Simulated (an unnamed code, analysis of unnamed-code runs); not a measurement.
## V_K (−1) in a 54-atom cell of K2TiF6 (P-3m1)

One charge state (−1) of a vacancy in K2TiF6 (P-3m1), run in a cell of 54 host atoms with 1 K taken out.

Program: the unnamed code. Level of theory: plane-wave PAW DFT, r2SCAN; relaxation and single points of a defect supercell at fixed charge in a uniform background. Results are calculated unless marked as measured.

### Step 1. The structure

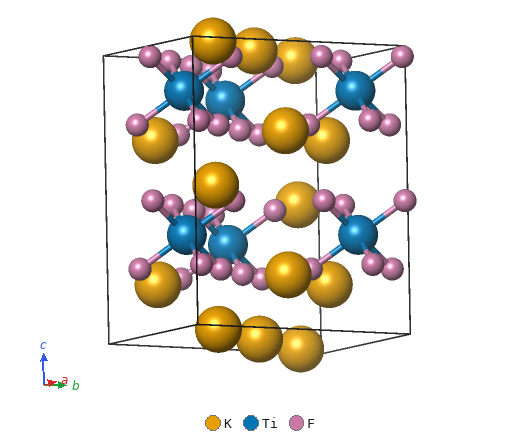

The starting structure, seen slightly off an axis (potassium orange, titanium blue, fluorine pink). Some periodic images of atoms are drawn too.

The cell holds 53 atoms: 11 K, 6 Ti and 36 F. Its edges and angles: a = 9.874 Å, b = 9.874 Å, c = 9.207 Å, α = 90.0°, β = 90.0°, γ = 120.0°. It derives from K2TiF6 (space group P-3m1). Nearest the centre at fractional (0.667, 0.667, 0.650): F44 at 2.79 Å, F37 at 2.79 Å, F41 at 2.79 Å, F50 at 2.87 Å, F51 at 2.87 Å, F46 at 2.87 Å, F47 at 2.87 Å, F49 at 2.87 Å. The cell carries charge −1.

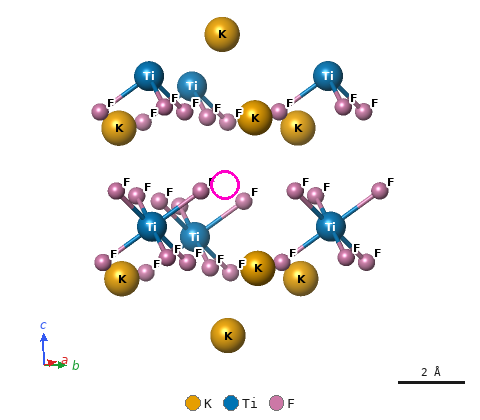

The atoms within 5 Å of the centre. A ring marks the centre wherever it is empty.

Known beforehand: the electronic dielectric constant, (2.35, 2.35, 2.30), and the static one, (9.46, 9.46, 10.69), from a response run on this crystal (DFPT, PBEsol) at that run's own cell.

The cell's shortest repeat is 9.2 Å.

### Step 2. Geometry, r2SCAN

Each atom starts 0.05 Å or so off its site in a random direction: a symmetric start keeps its symmetry, and would miss off-centre moves and Jahn–Teller distortions. Forces are taken at the zone centre alone. The cell holds 1 electron more than the neutral one, with a uniform background that keeps it neutral on the whole.

qm1.relax_smeared/input.yaml

```yaml
crystal:
  lattice:
    - [8.55128666, 4.93708766, 0.0]
    - [-8.55128666, 4.93708766, 0.0]
    - [0.0, 0.0, 9.20668918]
  atoms:
    - { symbol: K, position: [0.0, 0.66666667, 0.35013632] }
    - { symbol: K, position: [0.33333333, 0.33333333, 0.35013632] }
    - { symbol: K, position: [0.66666667, 0.0, 0.35013632] }
    - { symbol: K, position: [0.0, 0.33333333, 0.14986368] }
    - { symbol: K, position: [0.33333333, 0.0, 0.14986368] }
    - { symbol: K, position: [0.66666667, 0.66666667, 0.14986368] }
    - { symbol: Ti, position: [0.0, 0.0, 0.0] }
    - { symbol: Ti, position: [0.33333333, 0.66666667, 0.0] }
    - { symbol: Ti, position: [0.66666667, 0.33333333, 0.0] }
    - { symbol: F, position: [0.15759185, 0.0, 0.38673714] }
    - { symbol: F, position: [0.49092518, 0.66666667, 0.38673714] }
    - { symbol: F, position: [0.82425852, 0.33333333, 0.38673714] }
    - { symbol: F, position: [0.0, 0.15759185, 0.38673714] }
    - { symbol: F, position: [0.33333333, 0.82425852, 0.38673714] }
    - { symbol: F, position: [0.66666667, 0.49092518, 0.38673714] }
    - { symbol: F, position: [0.17574148, 0.50907482, 0.38673714] }
    - { symbol: F, position: [0.50907482, 0.17574148, 0.38673714] }
    - { symbol: F, position: [0.84240815, 0.84240815, 0.38673714] }
    - { symbol: F, position: [0.15759185, 0.15759185, 0.11326286] }
    - { symbol: F, position: [0.49092518, 0.82425852, 0.11326286] }
    - { symbol: F, position: [0.82425852, 0.49092518, 0.11326286] }
    - { symbol: F, position: [0.17574148, 0.66666667, 0.11326286] }
    - { symbol: F, position: [0.50907482, 0.33333333, 0.11326286] }
    - { symbol: F, position: [0.84240815, 0.0, 0.11326286] }
    - { symbol: F, position: [0.0, 0.84240815, 0.11326286] }
    - { symbol: F, position: [0.33333333, 0.50907482, 0.11326286] }
    - { symbol: F, position: [0.66666667, 0.17574148, 0.11326286] }
    - { symbol: K, position: [0.0, 0.66666667, 0.85013632] }
    - { symbol: K, position: [0.33333333, 0.33333333, 0.85013632] }
    - { symbol: K, position: [0.66666667, 0.0, 0.85013632] }
    - { symbol: K, position: [0.0, 0.33333333, 0.64986368] }
    - { symbol: K, position: [0.33333333, 0.0, 0.64986368] }
    - { symbol: Ti, position: [0.0, 0.0, 0.5] }
    - { symbol: Ti, position: [0.33333333, 0.66666667, 0.5] }
    - { symbol: Ti, position: [0.66666667, 0.33333333, 0.5] }
    - { symbol: F, position: [0.15759185, 0.0, 0.88673714] }
    - { symbol: F, position: [0.49092518, 0.66666667, 0.88673714] }
    - { symbol: F, position: [0.82425852, 0.33333333, 0.88673714] }
    - { symbol: F, position: [0.0, 0.15759185, 0.88673714] }
    - { symbol: F, position: [0.33333333, 0.82425852, 0.88673714] }
    - { symbol: F, position: [0.66666667, 0.49092518, 0.88673714] }
    - { symbol: F, position: [0.17574148, 0.50907482, 0.88673714] }
    - { symbol: F, position: [0.50907482, 0.17574148, 0.88673714] }
    - { symbol: F, position: [0.84240815, 0.84240815, 0.88673714] }
    - { symbol: F, position: [0.15759185, 0.15759185, 0.61326286] }
    - { symbol: F, position: [0.49092518, 0.82425852, 0.61326286] }
    - { symbol: F, position: [0.82425852, 0.49092518, 0.61326286] }
    - { symbol: F, position: [0.17574148, 0.66666667, 0.61326286] }
    - { symbol: F, position: [0.50907482, 0.33333333, 0.61326286] }
    - { symbol: F, position: [0.84240815, 0.0, 0.61326286] }
    - { symbol: F, position: [0.0, 0.84240815, 0.61326286] }
    - { symbol: F, position: [0.33333333, 0.50907482, 0.61326286] }
    - { symbol: F, position: [0.66666667, 0.17574148, 0.61326286] }
  host:
    repeats: [1, 1, 2]
    atoms:
      - { symbol: K, position: [0.0, 0.66666667, 0.70027265] }
      - { symbol: K, position: [0.33333333, 0.33333333, 0.70027265] }
      # ... 25 more atoms of the perfect host
total_charge: -1
basis:
  ecutwfc: 500
  xc_grid: 2
hamiltonian:
  xc: r2scan
kpoints:
  mp_grid: { grid: [1, 1, 1] }
scf:
  occupations: { method: fermi_dirac, width: 0.01 }
  max_iter: 100
output:
  forces: true
  charged_corrections:
    epsilon: [2.35, 2.35, 2.3]
    static_epsilon: [9.46, 9.46, 10.69]
    defect_position: [0.666667, 0.666667, 0.649864]
relax:
  f_tol: 0.01
  max_steps: 80
  random_displacement: { amplitude: 0.05, seed: 8944 }
checkpoint:
  write: "../qm1.relax_smeared.run"
  compress: false
  write_wavefunctions: true
  write_every: 100000
```

On the command line:

```sh
> dft run input.yaml --threads 4 --pin off --max-ram 7536MiB --backend cpu --events-out ev --progress --plain --runs-dir out
```

Numbers of over 12 decimals in the logs are rounded to 6 here.

The log of the run:

```text
[... repeated set-up lines and file paths are left out, and long positions are rounded to six places ...]
Engine: dft, aarch64-unknown-linux-gnu
Pseudopotentials: kind: paw
Pseudopotential: K, paw, valence charge 9, recommended cutoff 500 eV (meta_gga), K.paw
Pseudopotential: Ti, paw, valence charge 12, recommended cutoff 500 eV (meta_gga), Ti.paw
Pseudopotential: F, paw, valence charge 7, recommended cutoff 500 eV (meta_gga), F.paw
Functional definition: r2SCAN
  parameter k0 = 0.174
  parameter k1 = 0.065
  parameter a1 = 4.9479
  exchange = r2scan_x(k0 = k0, k1 = k1, a1 = a1)
  correlation = r2scan_c
Crystal: 53 atoms, lattice volume = 777.384 Å³
Basis set: ecut = 500 eV, 19725 PW (Γ), exchange–correlation on 150×150×144 points (8 copies of the dense FFT grid, shifted against one another)
Bands: 265, of which v1, the nominal top of the filled ones, is band 212 counted from 1 (211 counted from 0)
Symmetry: 1 space group operations
k-points: 1
Non-local potential: K, projectors of the file, l = 0: 3, l = 1: 2, l = 2: 2
Non-local potential: Ti, projectors of the file, l = 0: 3, l = 1: 2, l = 2: 3, l = 3: 1
Non-local potential: F, projectors of the file, l = 0: 2, l = 1: 2, l = 2: 1
PAW form: soft (Blöchl's): semilocal exchange-correlation on the pseudo side does not see the compensation charge
PAW frozen core: K, regenerated for the run's functional (the file was generated under x = pbe(κ = 0.804, μ = 0.219515), c = pbe(β = 0.066725))
PAW frozen core: Ti, regenerated for the run's functional (the file was generated under x = pbe(κ = 0.804, μ = 0.219515), c = pbe(β = 0.066725))
PAW frozen core: F, regenerated for the run's functional (the file was generated under x = pbe(κ = 0.804, μ = 0.219515), c = pbe(β = 0.066725))
PAW one-centre angular grid: K, 302 points (default); XC on 160 Gauss nodes
PAW one-centre angular grid: Ti, 590 points (default); XC on 160 Gauss nodes
PAW one-centre angular grid: F, 302 points (default); XC on 160 Gauss nodes
Initial density: superposition of atomic densities (neutral atoms scaled as one to the charged cell's electrons: chi_scale 0, normalization atom), corrected by the library's trained network
Initial wavefunctions: pseudopotential atomic-orbital guess
Functional: x = r2scan, c = r2scan; τ floored in thin density (d = 2e-4 eV/Å³)
SCF iter   1: F=—  HF=-61221.536007 eV  |F-HF|=—  |Δ(HF+E_count)|=         —  Δρ=1.63e-2  dr2=2.96e0  dr2_τ=1.48e0  ethr=1.77e-3  ⟨swp⟩=6.0  Hψ=1107  notcnv=0  defer=13
preconditioner: auto → Resta (q_TF=auto, 2.466 Å⁻¹)  ε∞=3.3  [insulator: Δε(μ)=5.756 eV  Ē_g=17.081 eV  σ=0.010 eV  W_gap=1.00  n_scr=198 (ndim 8)  ℏωp=25.8 eV  f_vac=0.098  D(μ)=0.00/eV (n_scr^D=0)  ε∞_Penn≈3.3]
SCF iter   2: F=—  HF=-61221.774391 eV  |F-HF|=—  |Δ(HF+E_count)|=   2.38e-1  Δρ=8.78e-3  dr2=2.99e-1  dr2_τ=1.02e-1  ethr=6.97e-4  ⟨swp⟩=3.0  Hψ=552  notcnv=0  defer=35
SCF iter   3: F=—  HF=-61221.726835 eV  |F-HF|=—  |Δ(HF+E_count)|=   4.76e-2  Δρ=2.50e-3  dr2=3.69e-2  dr2_τ=3.91e-3  ethr=7.05e-5  ⟨swp⟩=3.0  Hψ=412  notcnv=0  defer=35
SCF iter   4: F=—  HF=-61221.720506 eV  |F-HF|=—  |Δ(HF+E_count)|=   6.33e-3  Δρ=8.73e-4  dr2=3.60e-3  dr2_τ=5.42e-4  ethr=8.69e-6  ⟨swp⟩=3.0  Hψ=454  notcnv=0  defer=35
SCF iter   5: F=—  HF=-61221.720364 eV  |F-HF|=—  |Δ(HF+E_count)|=   1.41e-4  Δρ=3.05e-4  dr2=6.46e-4  dr2_τ=6.01e-5  ethr=8.49e-7  ⟨swp⟩=2.0  Hψ=394  notcnv=0  defer=35
SCF iter   6: F=—  HF=-61221.722034 eV  |F-HF|=—  |Δ(HF+E_count)|=   1.67e-3  Δρ=1.37e-4  dr2=1.48e-4  dr2_τ=1.42e-5  ethr=1.52e-7  ⟨swp⟩=2.0  Hψ=487  notcnv=0  defer=35
SCF iter   7: F=—  HF=-61221.722045 eV  |F-HF|=—  |Δ(HF+E_count)|=   1.16e-5  Δρ=5.19e-5  dr2=1.93e-5  dr2_τ=1.80e-6  ethr=3.50e-8  ⟨swp⟩=2.0  Hψ=448  notcnv=0  defer=35
SCF iter   8: F=—  HF=-61221.722051 eV  |F-HF|=—  |Δ(HF+E_count)|=   5.43e-6  Δρ=2.14e-5  dr2=3.74e-6  dr2_τ=3.66e-7  ethr=4.54e-9  ⟨swp⟩=2.0  Hψ=427  notcnv=0  defer=35
SCF iter   9: F=-61221.722054 eV  HF=-61221.722054 eV  |F-HF|=6.65e-7  |Δ(HF+E_count)|=   2.90e-6  Δρ=5.01e-6  dr2=3.83e-7  dr2_τ=1.35e-8  ethr=5.90e-10  ⟨swp⟩=4.0  Hψ=720  notcnv=0
SCF 1 converged in 9 iterations: F = -61221.722054 eV  dr2 = 3.83e-7
  greatest PAW one-centre occupation: 1.000 electrons in one spin orbital (limit 2), on the Ti atom at site 7 (counted from 0), in its partial waves of l = 0
relax step   1: F+E_penalty+E_count = -61221.72205441 eV  Δ(F+E_penalty+E_count) = +0.000e0 eV  max|allowed force component| = 2.027e0 eV/Å  Δτ_max = 0.0000 Å  (9 SCF iters, dr2 threshold 2.50e-6 eV, accepted)
[... the SCF cycles and remarks between the steps are left out from here to the last step ...]
relax step   2: F+E_penalty+E_count = -61222.38216553 eV  Δ(F+E_penalty+E_count) = -6.601e-1 eV  max|allowed force component| = 8.288e-1 eV/Å  Δτ_max = 0.1993 Å  (7 SCF iters, dr2 threshold 1.00e-4 eV, accepted)
relax step   3: F+E_penalty+E_count = -61222.51390108 eV  Δ(F+E_penalty+E_count) = -1.317e-1 eV  max|allowed force component| = 7.630e-2 eV/Å  Δτ_max = 0.0802 Å  (7 SCF iters, dr2 threshold 4.29e-5 eV, accepted)
relax step   4: F+E_penalty+E_count = -61222.51672968 eV  Δ(F+E_penalty+E_count) = -2.829e-3 eV  max|allowed force component| = 6.656e-2 eV/Å  Δτ_max = 0.0166 Å  (7 SCF iters, dr2 threshold 3.64e-7 eV, accepted)
relax step   5: F+E_penalty+E_count = -61222.51742929 eV  Δ(F+E_penalty+E_count) = -6.996e-4 eV  max|allowed force component| = 2.838e-3 eV/Å  Δτ_max = 0.0067 Å  (7 SCF iters, dr2 threshold 2.77e-7 eV, accepted)
iter 1 solved again at ethr=8.21e-12 eV; its pass at ethr=3.10e-3 eV (dr2=3.48e-8 eV) is discarded
SCF iter   1: F=—  HF=-61222.517429 eV  |F-HF|=—  |Δ(HF+E_count)|=         —  Δρ=2.73e-6  dr2=3.49e-8  dr2_τ=4.56e-9  ethr=8.21e-12  ⟨swp⟩=1.0  Hψ=736  notcnv=0  defer=35
SCF iter   2: F=-61222.517429 eV  HF=-61222.517429 eV  |F-HF|=1.31e-8  |Δ(HF+E_count)|=   1.52e-8  Δρ=1.53e-6  dr2=1.32e-8  dr2_τ=1.58e-9  ethr=8.21e-12  ⟨swp⟩=3.0  Hψ=599  notcnv=0
SCF 6 converged in 2 iterations: F = -61222.517429 eV  dr2 = 1.32e-8
relax step   6: F+E_penalty+E_count = -61222.51742929 eV  Δ(F+E_penalty+E_count) = -4.969e-9 eV  max|allowed force component| = 2.794e-3 eV/Å  Δτ_max = 0.0000 Å  (2 SCF iters, accepted)
NSCF: frozen V_eff on 1 k-points
the band table was solved once a step of the walk had ended and its energy, with any forces and stress, was formed, with the checks that follow a solve (1043 applications of the Hamiltonian). They found nothing against the state; [...]
iter 1 solved again at ethr=3.13e-12 eV; its pass at ethr=3.10e-3 eV (dr2=1.33e-8 eV) is discarded
SCF iter   1: F=—  HF=-61222.517429 eV  |F-HF|=—  |Δ(HF+E_count)|=         —  Δρ=1.53e-6  dr2=1.32e-8  dr2_τ=1.58e-9  ethr=3.13e-12  ⟨swp⟩=2.0  Hψ=941  notcnv=0
SCF iter   2: F=-61222.517429 eV  HF=-61222.517429 eV  |F-HF|=6.72e-9  |Δ(HF+E_count)|=   7.40e-9  Δρ=9.05e-7  dr2=6.16e-9  dr2_τ=5.19e-10  ethr=3.11e-12  ⟨swp⟩=2.0  Hψ=481  notcnv=0
SCF 7 converged in 2 iterations: F = -61222.517429 eV  dr2 = 6.16e-9
NSCF: frozen V_eff on 1 k-points
the band table was solved once a step of the walk had ended and its energy, with any forces and stress, was formed, with the checks that follow a solve (813 applications of the Hamiltonian). They found nothing against the state; [...]
SCF converged after 2 iterations
Free energy (F): -61222.517429 eV
Harris-Foulkes:  -61222.517429 eV  (|F-HF|=6.72e-9)
Internal energy: -61222.517429 eV  (E = F + TS)
E sigma→0 (E₀):  -61222.517429 eV
Fermi energy:    3.564694 eV
--- Per-component energies (eV) ---
  E_band       = -4466.318464
  E_kinetic    = 11934.660765
  E_local      = -37181.712691  (includes V_loc(G=0)·N_el)
  E_nonlocal   = 2756.201513
  E_hartree    = 14209.278995
  E_xc         = -4910.130454
  E_vxc        = -7071.647740  (∫ρ·V_xc dr)
  E_paw        = -22290.485422  (= ΣΔE_a)
  E_vpaw       = -3813.734794  (= ΣTr[D̂ρ^β])
  E_aug_tail   = 0.036793  (compensation charges beyond the density's cutoff)
  E_vtau       = 491.318575  (kinetic-family band-sum trace: ∫τ·v_τ [+ j·A + Jᵃ·Aᵃ] dr)
  E_ewald      = -25735.558054
  E_core_change = -4.808874  (= ΣΔE_core)
  E_smearing   = -0.000000  (= −TS)
  E_closure    = 0.000000  (closes the sum)
  E_deformation_potential = -12.841126  (in the stress; not in F)
  Σ components = -61222.517429   (vs F -61222.517429, Δ=0.00e0)
--- Forces (eV/Å), atoms counted from 1 ---
  atom   1  K     -0.00064910    -0.00042220    -0.00000914
  atom   2  K     -0.00038631     0.00041831     0.00009703
  [... 15 atoms left out ...]
  atom  18  F     -0.00001592    -0.00023796    -0.00020270
  [... 18 atoms left out ...]
  atom  37  F      0.00076123     0.00046521    -0.00091816
  [... 3 atoms left out ...]
  atom  41  F     -0.00139230     0.00082446    -0.00090535
  [... 2 atoms left out ...]
  atom  44  F      0.00000389    -0.00140836    -0.00104439
  [... 1 atom left out ...]
  atom  46  F      0.00013575     0.00069491    -0.00031431
  atom  47  F     -0.00032116     0.00024834    -0.00084775
  [... 1 atom left out ...]
  atom  49  F     -0.00070896    -0.00042847    -0.00113149
  atom  50  F     -0.00087299    -0.00031134    -0.00050995
  atom  51  F      0.00022804    -0.00043741    -0.00087699
  atom  52  F      0.00020062    -0.00038447    -0.00036871
  [... 1 atom left out ...]
  max |Σ_I F_I| component: 1.17e-3 eV/Å
--- Charged-cell corrections in eV (Makov–Payne, q = -1.000 e, ε = [9.460, 9.460, 10.690]) ---
  F (periodic)     = -61222.517429  (uncorrected; the corrections below are reported, never added to it)
  E_corr1          = +0.227093  (monopole, q²α_M/2ε̄L, of the cell on which ε is isotropic)
  F Makov-Payne    = -61222.290336  (F + E_corr1; no measured alignment; for a localised charge, not one spread in a band: unchecked)
  no potential alignment in this run, which stands beside a crystal: run the host's input off dft write-host-input, and read the two finished runs by dft place-levels (neither reads a slab, a wire or a sheet, whose cell leaves a vacuum)
--- Band table (eV) ---
  k-point 0: bands = ["-56.5141", "-56.5140", "-56.5140", "-56.4497", [... 257 left out ...] "13.2215", "13.2216", "13.2640", "13.4160"]
--- Relaxed structure (6 steps of the walk, 6 accepted, 0 SCFs on fresh bases) ---
  F+E_penalty+E_count = -61222.51742929 eV   max|allowed force component| = 2.794e-3 eV/Å
  atoms:
    - { symbol: K, position: [-0.002589, 0.666725, 0.355161] }
    - { symbol: K, position: [0.336142, 0.336066, 0.355170] }
    [... 15 atoms left out ...]
    - { symbol: F, position: [0.849196, 0.849160, 0.380679] }
    [... 18 atoms left out ...]
    - { symbol: F, position: [0.486262, 0.666712, 0.892274] }
    [... 3 atoms left out ...]
    - { symbol: F, position: [0.666750, 0.486105, 0.892234] }
    [... 2 atoms left out ...]
    - { symbol: F, position: [0.847340, 0.847270, 0.892280] }
    [... 1 atom left out ...]
    - { symbol: F, position: [0.484947, 0.828678, 0.610085] }
    - { symbol: F, position: [0.828760, 0.484870, 0.610220] }
    [... 1 atom left out ...]
    - { symbol: F, position: [0.504881, 0.322927, 0.610298] }
    - { symbol: F, position: [0.848637, 0.010498, 0.610206] }
    - { symbol: F, position: [0.010596, 0.848587, 0.610171] }
    - { symbol: F, position: [0.323016, 0.504778, 0.610077] }
    [... 1 atom left out ...]
```

The job ended after 61 s (4 threads of Arm Neoverse V1, shared host; peak memory 1.5 GiB).

Step by step:

| step | energy less that of the first step (eV) | largest force component (eV/Å) |
| --- | --- | --- |
| 1 | 0.0000 | 2.0268 |
| 2 | -0.6601 | 0.8288 |
| 3 | -0.7918 | 0.0763 |
| 4 | -0.7947 | 0.0666 |
| 5 | -0.7954 | 0.0028 |
| 6 | -0.7954 | 0.0028 |

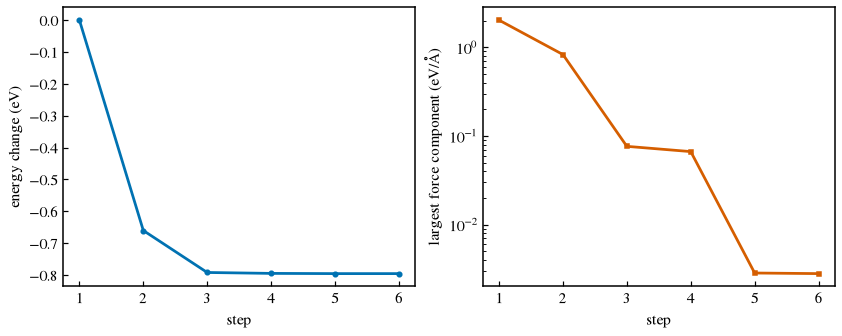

Energy and largest force along the relaxation.

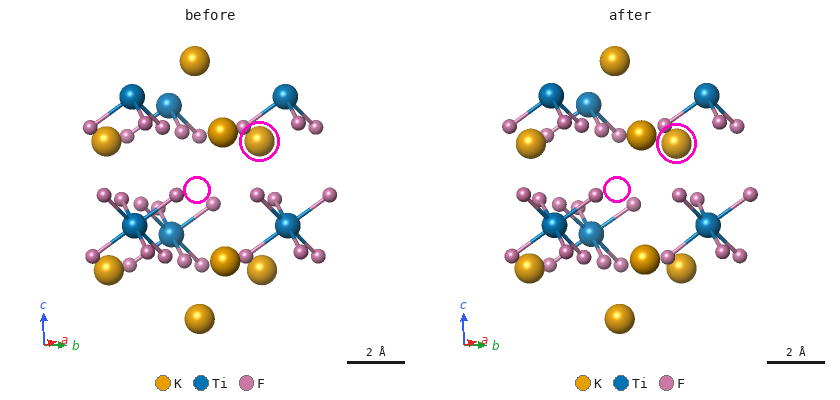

Before and after: the atoms that start within 5 Å of the centre. K30, which moves most, is ringed if it is among them. A ring with no atom in it marks the empty centre.

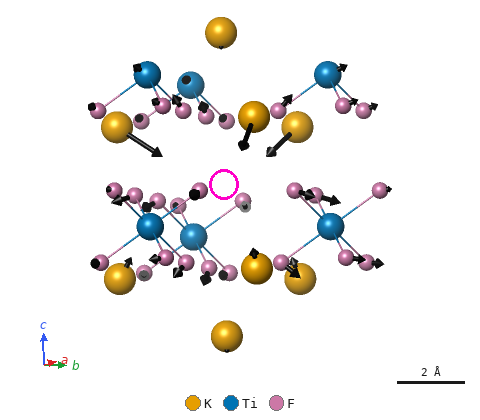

Displacements in the relaxation from the typed sites near the centre, exaggerated; the longest in the cell stands for 0.19 Å. A ring marks the centre wherever it is empty.

The atoms that moved most (Å, from the sites as typed, ahead of the random displacement):

| atom | dx | dy | dz | length |
| --- | --- | --- | --- | --- |
| K30 | 0.139 | -0.081 | -0.108 | 0.194 |
| K28 | -0.139 | -0.080 | -0.108 | 0.194 |
| K29 | 0.000 | 0.161 | -0.108 | 0.194 |
| F51 | 0.037 | 0.082 | -0.027 | 0.094 |
| F47 | 0.090 | -0.008 | -0.027 | 0.094 |
| F46 | -0.089 | -0.008 | -0.028 | 0.094 |
| F52 | -0.052 | -0.073 | -0.028 | 0.094 |
| F50 | -0.037 | 0.082 | -0.027 | 0.094 |

The largest force component ends at 0.0028 eV/Å, within the tolerance of 0.01 eV/Å. The energy fell by 0.80 eV, counted from the randomly displaced start.

The atoms nearest to the centre after the run:

| atom | distance (Å) |
| --- | --- |
| F37 | 2.856 |
| F41 | 2.856 |
| F44 | 2.857 |
| F52 | 2.963 |
| F49 | 2.964 |
| F46 | 2.964 |
| F50 | 2.964 |
| F47 | 2.965 |
| F51 | 2.965 |

[end of part 1 of 2]

[Logs are printed without paths, hosts, clocks, repeated set-up lines and the standing remarks that a program may print on its own settings, such as how far it seeks lower states.]

[Hosts, paths, dates, database ids (printed as entryN), source tags and the programs' standing remarks are cut or masked in the printed files.]

[A defect's name tells the site on which it was built; relaxed atoms can leave that site.]

[For some hosts the program warned that the k-mesh of the response run may be too coarse for force constants and the static dielectric constant; such warnings are not shown here.]
